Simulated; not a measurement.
**One crystal, many levels of theory: Zr3N4 (R-3m)**

Aim: the gap of Zr3N4 (R-3m) at several levels of theory on one structure, with the time that each takes.

Main program and level: unnamed code; density functionals, hybrids and G0W0, plane waves, PAW.

**1. Set-up**

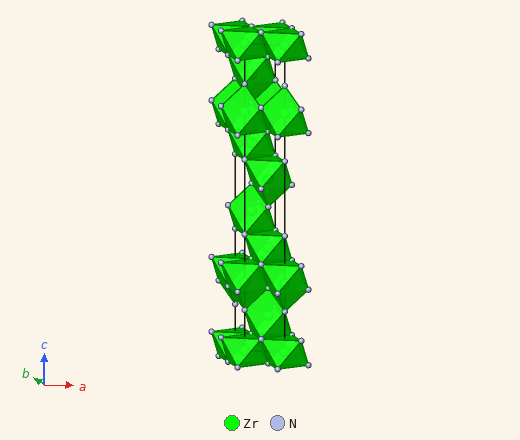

The starting structure, seen slightly off an axis (zirconium green, nitrogen light blue). This picture shows the conventional cell, with its axes. Some periodic images of atoms are drawn too.

As a file:

```
Zr N
1.0
     1.71772    0.99173    8.45069
    -1.71772    0.99173    8.45069
     0.00000   -1.98345    8.45069
Zr N
3 4
Cartesian
  0.0000 0.0000 5.6270
  0.0000 0.0000 19.7251
  0.0000 0.0000 0.0000
  0.0000 0.0000 15.7634
  0.0000 0.0000 22.0041
  0.0000 0.0000 3.3480
  0.0000 0.0000 9.5886
```

The cell and positions are those that the Materials Project relaxed with its own functionals (PBE, PBE+U or r2SCAN), kept fixed.

The logs state that the PAW files were generated under PBE.

**2. LDA on the 8×8×8 mesh**

Levels along a band path and on the mesh show where this functional puts the band edges.

This step: DFT, LDA, plane waves, PAW; PAW set soft_1.

Input file input.yaml:

```yaml
crystal:
  lattice:
    - [1.7177219876, 0.9917272519, 8.4506936434]
    - [-1.7177219876, 0.9917272519, 8.4506936434]
    - [0.0, -1.9834545038, 8.4506936434]
  atoms:
    - { symbol: Zr, position: [0.22195289, 0.22195289, 0.22195289] }
    - { symbol: Zr, position: [0.77804711, 0.77804711, 0.77804711] }
    - { symbol: Zr, position: [0.0, 0.0, 0.0] }
    - { symbol: "N", position: [0.62178125, 0.62178125, 0.62178125] }
    - { symbol: "N", position: [0.86793999, 0.86793999, 0.86793999] }
    - { symbol: "N", position: [0.13206001, 0.13206001, 0.13206001] }
    - { symbol: "N", position: [0.37821875, 0.37821875, 0.37821875] }
kpoints:
  mp_grid: { grid: [8, 8, 8] }
  band_path:
    path:
      - [[0.0, 0.0, 0.0], [0.5, 0.5, 0.5], [0.82415194, 0.17584806, 0.5]]
      - [[0.5, -0.17584806, 0.17584806], [0.5, 0.0, 0.0], [0.0, 0.0, 0.0], [0.33792403, -0.33792403, 0.0]]
      - [[0.66207597, 0.0, 0.33792403], [0.5, 0.0, 0.5], [0.0, 0.0, 0.0]]
    npoints: 10
hamiltonian:
  xc: lda
  pseudopotentials: { kind: paw, paw: { folder: soft_1 }, xc_functional: pbe }
scf:
  occupations: { method: fermi_dirac, width: 0.02 }
  n_extra_bands: 6
output:
  eigenvalues: true
  write_density: true
  write_potential: true
  elf: true
  volumetric_format: npy
```

Started as:

```
> dft run input.yaml --threads 4 --pin off --max-ram 138240MiB --backend cuda --events-out ev --progress --plain --runs-dir out --devices 1 --max-vram 26GiB
```

Numbers of over 12 decimals in the logs are rounded to 6 here.

Log:

```text
basis.fft_grid_basis auto: the FFT boxes are laid along the combinations [[1, -1, 0], [0, 1, 0], [0, -1, 1]] of the cell's own vectors, 3.435, 8.680 and 3.435 Å long. The dense box has 24×60×24 points. Along the cell's own vectors, as sized, it would have 60×60×60, 6.25 times as many. Of the 12 symmetry operations that the crystal satisfies within crystal.symmetry.tolerance (time reversal apart; of a slab, those that [...]
scf.n_extra_bands = 6 over 28 filled bands (N_el = 56.0): the run solves 34 bands
GPUs: using 1 of 1 available (devices: 1).
Engine: dft, x86_64-unknown-linux-gnu
Pseudopotentials: kind: paw
Pseudopotential: Zr, paw, valence charge 12, recommended cutoff 420 eV (normal), soft_1/Zr.paw
Pseudopotential: N, paw, valence charge 5, recommended cutoff 420 eV (normal), soft_1/N.paw
Functional definition: SPW92
  exchange = slater_x
  correlation = pw_c
device memory: the entry about to start is reckoned to put 3.6 GiB on a device that reports 30.1 GiB free (of which the cap on the GPU budget leaves the run 26.0 GiB)
GPU FFT provider: cuFFT
GPU libraries: cuBLAS 13.8.2, cuFFT 12.4.0, cuSOLVER 12.3.4
Crystal: 7 atoms, lattice volume = 86.375 Å³
Basis set: ecut = 420 eV, 1709 PW (Γ), FFT grids on a1−a2, a2, −a2+a3
Bands: 34, of which v1, the nominal top of the filled ones, is band 28 counted from 1 (27 counted from 0)
Symmetry: 12 space group operations
Space group: R-3m (ITA 166), of the structure as read, at distance tolerance 4.4e-5 Å
k-points: 65 of 512
Non-local potential: Zr, projectors of the file, l = 0: 3, l = 1: 2, l = 2: 2, l = 3: 1
Non-local potential: N, projectors of the file, l = 0: 2, l = 1: 2, l = 2: 1
PAW form: soft (Blöchl's): semilocal exchange-correlation on the pseudo side does not see the compensation charge
PAW frozen core: Zr, regenerated for the run's functional, and the local potential with it (the file was generated under x = pbe(κ = 0.804, μ = 0.219515), c = pbe(β = 0.066725))
PAW frozen core: N, regenerated for the run's functional, and the local potential with it (the file was generated under x = pbe(κ = 0.804, μ = 0.219515), c = pbe(β = 0.066725))
PAW one-centre angular grid: Zr, 590 points (default); XC on 64 Gauss nodes
PAW one-centre angular grid: N, 110 points (default); XC on 64 Gauss nodes
Initial density: superposition of atomic densities (chi_scale 0.1, normalization cell, long waves kept (reshape's long-wave potential 0.20 eV rms))
Initial wavefunctions: pseudopotential atomic-orbital guess
GPU buffer pool allocated for 34560 grid points (all kernels)
GPU transforms: local potential and band sums: pruned to the plane-wave sphere, on 24×60×24
Functional: x = slater, c = lda
SCF iter   1: F=—  HF=-13741.538144 eV  |F-HF|=—  |Δ(HF+E_count)|=         —  Δρ=8.40e-2  dr2=7.69e0  ethr=3.10e-3  ⟨swp⟩=5.8  Hψ=8819  notcnv=0
preconditioner: auto → Resta (q_TF=auto, 2.538 Å⁻¹)  ε∞=3.9  [insulator: Δε(μ)=2.112 eV  Ē_g=16.490 eV  σ=0.020 eV  W_gap=1.00  n_scr=30 (ndim 8)  ℏωp=28.3 eV  f_vac=0.000  D(μ)=0.00/eV (n_scr^D=0)  ε∞_Penn≈3.9]
SCF iter   2: F=—  HF=-13739.863504 eV  |F-HF|=—  |Δ(HF+E_count)|=    1.67e0  Δρ=4.13e-2  dr2=9.20e-1  ethr=3.10e-3  ⟨swp⟩=2.9  Hψ=4245  notcnv=0  defer=109
SCF iter   3: F=—  HF=-13739.689999 eV  |F-HF|=—  |Δ(HF+E_count)|=   1.74e-1  Δρ=1.91e-2  dr2=2.39e-1  ethr=1.64e-3  ⟨swp⟩=2.9  Hψ=3834  notcnv=0  defer=22
SCF iter   4: F=—  HF=-13739.638962 eV  |F-HF|=—  |Δ(HF+E_count)|=   5.10e-2  Δρ=6.25e-3  dr2=3.20e-2  ethr=4.27e-4  ⟨swp⟩=2.1  Hψ=2557  notcnv=0  defer=22
SCF iter   5: F=—  HF=-13739.632551 eV  |F-HF|=—  |Δ(HF+E_count)|=   6.41e-3  Δρ=1.04e-3  dr2=1.18e-3  ethr=5.72e-5  ⟨swp⟩=2.2  Hψ=3321  notcnv=0  defer=22
SCF iter   6: F=—  HF=-13739.632499 eV  |F-HF|=—  |Δ(HF+E_count)|=   5.19e-5  Δρ=4.93e-4  dr2=2.42e-4  ethr=2.11e-6  ⟨swp⟩=2.2  Hψ=3509  notcnv=0  defer=22
SCF iter   7: F=—  HF=-13739.632509 eV  |F-HF|=—  |Δ(HF+E_count)|=   9.58e-6  Δρ=2.11e-4  dr2=4.57e-5  ethr=4.32e-7  ⟨swp⟩=2.0  Hψ=3225  notcnv=0  defer=22
SCF iter   8: F=—  HF=-13739.632556 eV  |F-HF|=—  |Δ(HF+E_count)|=   4.74e-5  Δρ=4.58e-5  dr2=1.92e-6  ethr=8.17e-8  ⟨swp⟩=2.0  Hψ=3083  notcnv=0  defer=22
SCF iter   9: F=-13739.632556 eV  HF=-13739.632556 eV  |F-HF|=1.90e-8  |Δ(HF+E_count)|=   1.14e-7  Δρ=8.50e-6  dr2=6.90e-8  ethr=1.79e-10  ⟨swp⟩=4.7  Hψ=7776  notcnv=0
SCF 1 converged in 9 iterations: F = -13739.632556 eV  dr2 = 6.90e-8
[...]
device memory: the entry about to start is reckoned to put 3.1 GiB on a device that reports 54.8 GiB free (of which the cap on the GPU budget leaves the run 26.0 GiB)
NSCF: frozen V_eff on 73 k-points, pencils in batches of 32, up to order 152
SCF converged after 9 iterations
Free energy (F): -13739.632556 eV
Harris-Foulkes:  -13739.632556 eV  (|F-HF|=1.90e-8)
Internal energy: -13739.632556 eV  (E = F + TS)
E sigma→0 (E₀):  -13739.632556 eV
Fermi energy:    14.456902 eV
--- Per-component energies (eV) ---
  E_band       = -177.329480
  E_kinetic    = 1461.905528
  E_local      = -2231.289803  (includes V_loc(G=0)·N_el)
  E_nonlocal   = 375.778510
  E_hartree    = 720.457793
  E_xc         = -699.171030
  E_vxc        = -851.231643  (∫ρ·V_xc dr)
  E_paw        = -9049.062401  (= ΣΔE_a)
  E_vpaw       = -373.410656  (= ΣTr[D̂ρ^β])
  E_aug_tail   = 0.003404  (compensation charges beyond the density's cutoff)
  E_ewald      = -4319.685935
  E_core_change = 1.431377  (= ΣΔE_core)
  E_smearing   = -0.000000  (= −TS)
  E_closure    = -0.000000  (closes the sum)
  Σ components = -13739.632556   (vs F -13739.632556, Δ=0.00e0)
--- Band table (eV; the first three rows and the last of 65) ---
  k-point 0: bands = [... 24 lower, 11.3016, 12.8157, 12.8157, 13.9586, 15.0587, 15.0587, 15.6978, 16.9021, ... 2 higher]
  k-point 1: bands = [... 24 lower, 11.8994, 12.0297, 12.4678, 13.5341, 15.2988, 15.6157, 15.9934, 16.5922, ... 2 higher]
  k-point 2: bands = [... 24 lower, 11.2617, 12.0972, 12.4555, 12.8974, 15.1484, 16.1996, 16.6653, 16.8030, ... 2 higher]
  k-point 64: bands = [... 24 lower, 12.3794, 12.8813, 12.8813, 13.2462, 15.3030, 15.3030, 15.9316, 16.2917, ... 2 higher]
```

The job ended after 9.7 s (1 × NVIDIA H100 80GB HBM3 (shared by 3 runs) with 4 threads of AMD EPYC 7R13 (Zen 3), shared host; peak memory 0.93 GiB).

In the SCF lines HF is the Harris–Foulkes energy and dr2 the Hartree energy of the density residual, in eV; the loop may stop once dr2 is under the threshold and the program's other checks hold. Hψ counts applications of the Hamiltonian.

Numbers from this step:

```
filled bands         : 28
gap                  : 1.038 eV
valence top at       : Γ
conduction bottom at : F
least direct gap     : 1.100 eV
```

Over mesh and path the gap is 1.038 eV, from k = Γ to k = (0.500, 0.000, 0.500). The least direct gap found is 1.100 eV, at k = Γ.

**3. LDA+SOC on the 8×8×8 mesh**

This run has two-component orbitals with spin-orbit coupling.

This step: DFT, LDA with spin-orbit coupling, plane waves, PAW; PAW set soft_1.

input.yaml, the sections that differ from step 2:

```yaml
kpoints:
  mp_grid: { grid: [8, 8, 8] }
  band_path:
    path:
      - [0.0, 0.0, 0.0]
      - [0.5, 0.5, 0.5]
      - [0.82415194, 0.17584806, 0.5]
      - [0.5, -0.17584806, 0.17584806]
      - [0.5, 0.0, 0.0]
      - [0.33792403, -0.33792403, 0.0]
      - [0.66207597, 0.0, 0.33792403]
      - [0.5, 0.0, 0.5]
    npoints: 1
hamiltonian:
  xc: lda
  pseudopotentials: { kind: paw_fr, paw: { folder: soft_1 }, xc_functional: pbe }
scf:
  occupations: { method: fermi_dirac, width: 0.02 }
  n_extra_bands: 12
magnetization:
  noncollinear: true
  spin_orbit: true
# crystal, output: as in step 2
```

Log:

```text
[...]
GPUs: using 1 of 1 available (devices: 1).
[...]
non-collinear run that drives no moment, with spin-orbit: no starting moment large enough to seed its density (crystal.atoms[].spin), no starting occupations that ask for one, no magnetisation constraint and no magnetic field, so the semilocal B_xc is pinned to zero
[...]
GPU FFT provider: cuFFT
GPU libraries: cuBLAS 13.8.2, cuFFT 12.4.0, cuSOLVER 12.3.4
Crystal: 7 atoms, lattice volume = 86.375 Å³
Basis set: ecut = 420 eV, 1709 PW (Γ), FFT grids on a1−a2, a2, −a2+a3
Bands: 68, of which v1, the nominal top of the filled ones, is band 56 counted from 1 (55 counted from 0)
Symmetry: 12 space group operations + 12 with time reversal
[...]
k-points: 65 of 512
Projection manifold: j_resolved (fully-relativistic pseudo-atomic orbitals)
[...]
site 2: m = (+0.0000, +0.0000, +0.0000) μB, |m| = 0.0000 μB  (R = 0.94 Å)
  site 3: m = (+0.0000, +0.0000, +0.0000) μB, |m| = 0.0000 μB  (R = 0.94 Å)
  site 4: m = (+0.0000, +0.0000, +0.0000) μB, |m| = 0.0000 μB  (R = 0.85 Å)
  site 5: m = (+0.0000, +0.0000, +0.0000) μB, |m| = 0.0000 μB  (R = 0.85 Å)
  site 6: m = (+0.0000, +0.0000, +0.0000) μB, |m| = 0.0000 μB  (R = 0.94 Å)
Free energy (F): -13742.107843 eV
[...]
Internal energy: -13742.107843 eV  (E = F + TS)
E sigma→0 (E₀):  -13742.107843 eV
Fermi energy:    14.457508 eV
[...]
--- Band table (eV; the first three rows and the last of 65) ---
  k-point 0: bands = [... 52 lower, 12.8357, 12.8357, 13.9589, 13.9589, 15.0502, 15.0502, 15.0680, 15.0680, ... 8 higher]
  k-point 1: bands = [... 52 lower, 12.4683, 12.4683, 13.5344, 13.5344, 15.2989, 15.2989, 15.6156, 15.6156, ... 8 higher]
  k-point 2: bands = [... 52 lower, 12.4560, 12.4560, 12.8978, 12.8978, 15.1490, 15.1490, 16.1997, 16.1997, ... 8 higher]
  k-point 64: bands = [... 52 lower, 12.9048, 12.9048, 13.2467, 13.2467, 15.2900, 15.2900, 15.3157, 15.3157, ... 8 higher]
[key lines of the parts left out:]
SCF converged after 9 iterations
Magnetization: |M| = 0.0000 μB,  M = (+0.0000, +0.0000, +0.0000) μB
```

Elapsed: 16 s, on 1 × NVIDIA H100 80GB HBM3 (shared by 3 runs) with 4 threads; peak memory 1.2 GiB.

Numbers from this step:

* gap: 1.039 eV
* valence top at: Γ
* conduction bottom at: F
* least direct gap: 1.091 eV

Over mesh and listed points the gap is 1.039 eV, from k = Γ to k = (0.500, 0.000, 0.500). The least direct gap found is 1.091 eV, at k = Γ. LDA+SOC against LDA: 1.039 − 1.038 = +0.001 eV, with the same mesh, set of files (read in its fully relativistic form for the spin-orbit run) and cutoff, and both edges at the same k points. The spin-orbit run sees mesh and listed points alone, so its gap is an upper bound: the coupling can move an edge off these points, and the change over the zone, its sign included where it is small, is not known.

**4. HSE06 on the 6×6×6 mesh**

HSE06 mixes in a quarter of exact exchange at short range.

This step: DFT, HSE06, plane waves, PAW; PAW set soft_1.

input.yaml: that of step 3 with these lines changed.

```diff
@@ -14,3 +14,3 @@
 kpoints:
-  mp_grid: { grid: [8, 8, 8] }
+  mp_grid: { grid: [6, 6, 6] }
   band_path:
@@ -27,15 +27,8 @@
 hamiltonian:
-  xc: lda
-  pseudopotentials: { kind: paw_fr, paw: { folder: soft_1 }, xc_functional: pbe }
+  xc: hse06
+  pseudopotentials: { kind: paw, paw: { folder: soft_1 } }
 scf:
-  occupations: { method: fermi_dirac, width: 0.02 }
-  n_extra_bands: 12
-magnetization:
-  noncollinear: true
-  spin_orbit: true
+  occupations: { method: fixed }
+  n_extra_bands: 6
 output:
   eigenvalues: true
-  write_density: true
-  write_potential: true
-  elf: true
-  volumetric_format: npy
```

Log:

```text
[...]
GPUs: using 1 of 1 available (devices: 1).
[...]
davidson cushion auto → on  (no smearing: the cushion is to keep the highest requested band from converging to the state above it; pin scf.eigensolver.cushion to override)
[...]
GPU FFT provider: cuFFT
GPU libraries: cuBLAS 13.8.2, cuFFT 12.4.0, cuSOLVER 12.3.4
Crystal: 7 atoms, lattice volume = 86.375 Å³
Basis set: ecut = 420 eV, 1709 PW (Γ), FFT grids on a1−a3, a2−a3, a3
[...]
Fermi energy:    13.810942 eV
[...]
--- Band table (eV; the first three rows and the last of 32) ---
  k-point 0: bands = [... 24 lower, 10.8267, 12.5099, 12.5099, 13.8109, 15.8877, 15.8877, 16.5167, 17.7508, ... 2 higher]
  k-point 1: bands = [... 24 lower, 11.0282, 11.9059, 11.9968, 13.1041, 16.0281, 16.7586, 17.0947, 17.6021, ... 2 higher]
  k-point 2: bands = [... 24 lower, 11.1404, 11.5704, 12.2007, 12.3215, 15.8679, 17.3681, 17.7251, 18.0845, ... 2 higher]
  k-point 31: bands = [... 24 lower, 12.0060, 12.5604, 12.5604, 13.0623, 16.1313, 16.1313, 16.8134, 17.3138, ... 2 higher]
[key lines of the parts left out:]
Free energy (F): -14104.978821 eV
```

Wall time 32 s (1 × NVIDIA H100 80GB HBM3 (shared by 3 runs) with 4 threads); peak memory 2.1 GiB.

Numbers from this step:

```
gap                     : 1.924 eV
valence top at          : Γ
conduction bottom at    : F
least direct gap        : 2.077 eV
exact-exchange fraction : 0.25
```

Over mesh and listed points the gap is 1.924 eV, from k = Γ to k = (0.500, 0.000, 0.500). The least direct gap found is 2.077 eV, at k = Γ. HSE06 against LDA: 1.924 − 1.038 = +0.886 eV. The runs also differ in mesh (8×8×8 and 6×6×6), so how much of this comes from the functional alone is not known. The program's warnings for this run: metallic iterate.

**5. PBE0 on the 6×6×6 mesh**

PBE0 mixes in a quarter of exact exchange at all distances.

This step: DFT, PBE0, plane waves, PAW; PAW set soft_1.

input.yaml: that of step 4 with these lines changed.

```diff
@@ -27,3 +27,3 @@
 hamiltonian:
-  xc: hse06
+  xc: pbe0
   pseudopotentials: { kind: paw, paw: { folder: soft_1 } }
```

Log:

```text
[...]
GPUs: using 1 of 1 available (devices: 1).
[...]
GPU FFT provider: cuFFT
GPU libraries: cuBLAS 13.8.2, cuFFT 12.4.0, cuSOLVER 12.3.4
Crystal: 7 atoms, lattice volume = 86.375 Å³
Basis set: ecut = 420 eV, 1709 PW (Γ), FFT grids on a1−a3, a2−a3, a3
Bands: 34, of which v1, the nominal top of the filled ones, is band 28 counted from 1 (27 counted from 0)
Symmetry: 12 space group operations
[...]
k-points: 32 of 216
[...]
Fermi energy:    13.474107 eV
[...]
--- Band table (eV; the first three rows and the last of 32) ---
  k-point 0: bands = [... 24 lower, 10.4413, 12.1683, 12.1683, 13.4741, 16.2366, 16.2366, 16.8705, 18.1194, ... 2 higher]
  k-point 1: bands = [... 24 lower, 10.6494, 11.5373, 11.6419, 12.7570, 16.3811, 17.1260, 17.4654, 17.9815, ... 2 higher]
  k-point 2: bands = [... 24 lower, 10.7639, 11.2009, 11.8352, 11.9595, 16.2226, 17.7428, 18.1031, 18.4702, ... 2 higher]
  k-point 31: bands = [... 24 lower, 11.6337, 12.2198, 12.2198, 12.7109, 16.4865, 16.4865, 17.1790, 17.6933, ... 2 higher]
[key lines of the parts left out:]
Free energy (F): -14104.376327 eV
```

Elapsed: 33 s, on 1 × NVIDIA H100 80GB HBM3 (shared by 3 runs) with 4 threads; peak memory 2.1 GiB; 85 s of CPU time.

This step gave:

```yaml
gap: 2.616 eV
valence_top_at: Γ
conduction_bottom_at: F
least_direct_gap: 2.763 eV
exact_exchange_fraction: 0.25
```

Over mesh and listed points the gap is 2.616 eV, from k = Γ to k = (0.500, 0.000, 0.500). The least direct gap found is 2.763 eV, at k = Γ. PBE0 against HSE06: 2.616 − 1.924 = +0.692 eV, with the same mesh, files and cutoff, and both edges at the same k points. The program's warnings for this run: metallic iterate.

**6. G0W0@LDA, 6×6×6 mesh, 684 empty bands, screening to 230 eV, PAW set soft_1 files**

G0W0 replaces the xc potential by a self-energy built once from the orbitals of the start. Levels are corrected in the window of bands that the input names, at points of the mesh.

This step: G0W0 on LDA, plane waves, PAW; PAW set soft_1.

input.yaml: that of step 5 with these lines changed.

```diff
@@ -15,20 +15,12 @@
   mp_grid: { grid: [6, 6, 6] }
-  band_path:
-    path:
-      - [0.0, 0.0, 0.0]
-      - [0.5, 0.5, 0.5]
-      - [0.82415194, 0.17584806, 0.5]
-      - [0.5, -0.17584806, 0.17584806]
-      - [0.5, 0.0, 0.0]
-      - [0.33792403, -0.33792403, 0.0]
-      - [0.66207597, 0.0, 0.33792403]
-      - [0.5, 0.0, 0.5]
-    npoints: 1
 hamiltonian:
-  xc: pbe0
-  pseudopotentials: { kind: paw, paw: { folder: soft_1 } }
+  xc: lda
+  pseudopotentials: { kind: paw, paw: { folder: soft_1 }, xc_functional: pbe }
 scf:
   occupations: { method: fixed }
-  n_extra_bands: 6
-output:
-  eigenvalues: true
+gw:
+  n_empty_bands: 684
+  ecut_chi: 230.0
+  qp_bands: [v2, c2]
+  qp_kpoints: band_edges
+  screening: { model: contour_deformation }
```

Log:

```text
GPUs: using 1 of 1 available (devices: 1).
[...]
GPU FFT provider: cuFFT
GPU libraries: cuBLAS 13.8.2, cuFFT 12.4.0, cuSOLVER 12.3.4
Crystal: 7 atoms, lattice volume = 86.375 Å³
Basis set: ecut = 420 eV, 1709 PW (Γ)
Bands: 35, of which v1, the nominal top of the filled ones, is band 28 counted from 1 (27 counted from 0)
Symmetry: 12 space group operations
[...]
k-points: 32 of 216
[...]
1    30     15.8878   -11.4737    -5.1990   -17.2994  0.7640    16.5217    16.5145  root
[...]
31    27     12.8837   -20.4588     2.3141   -17.8749  0.7406    12.6128    12.6139  root
    31    28     13.2460   -20.3373     2.1190   -18.0095  0.7407    13.0366    13.0373  root
    31    29     15.3027   -10.7932    -5.3485   -16.8051  0.7731    15.9737    15.9660  root
    31    30     15.3027   -10.7932    -5.3485   -16.8051  0.7731    15.9737    15.9660  root
[key lines of the parts left out:]
SCF converged after 9 iterations
Free energy (F): -13739.629998 eV
Fermi energy:    13.959209 eV
```

Wall time 5.4 min (1 × NVIDIA H100 80GB HBM3 (shared by 3 runs) with 4 threads); peak memory 4.1 GiB; 10 min of CPU time.

Numbers from this step:

| Quantity | Value |
| --- | --- |
| bands summed | 712 |
| RPA ε∞ on this mesh (eigenvalues) | 9.492, 11.78, 11.78 |
| plane waves in the screening matrix | 699 |
| G0W0 gap over the corrected points | 1.725 eV |
| k of the valence top | 0, 0, 0 |
| k of the conduction bottom | 0, -0.5, -0.5 |
| starting gap on the mesh | 1.038 eV |
| Z at the valence top | 0.7436 |
| Z at the conduction bottom | 0.7717 |
| least direct G0W0 gap over the corrected points | 1.931 eV |

Over 24 of 32 irreducible mesh points the G0W0 gap is 1.725 eV, from k = Γ to k = (0.000, -0.500, -0.500). The LDA gap of this run on the mesh is 1.038 eV. The two states that bound the G0W0 gap lie that far apart at the start, so the correction of the gap is 1.725 − 1.038 = +0.687 eV.

[end of part 1 of 2]

[Paths, hosts, dates, memory and timing lines, banners, echoed tables and standing remarks are left out of the program output.]

[Logs are printed without paths, hosts, clocks, repeated set-up lines and the standing remarks that a program may print on its own settings, such as how far it seeks lower states.]

[Runs of the session that timed out or met a known fault of the program may be left out.]

[Cells called generated may have been cut or substituted from an entry of the Crystallography Open Database or the Materials Project.]

[Hosts, paths, dates, database ids (printed as entryN), source tags and the programs' standing remarks are cut or masked in the printed files.]

[Where an RPA ε∞ is given, it is that of the G0W0 mesh and is not shown converged in it. Names of k-points follow the symmetry that the program found, which can be lower than the space group named. Band edges on a path are those of the sampled points; other points can move an edge, and change direct to indirect where valleys lie close.]

[Hybrid gaps are those of their k-mesh and are not shown converged in it.]
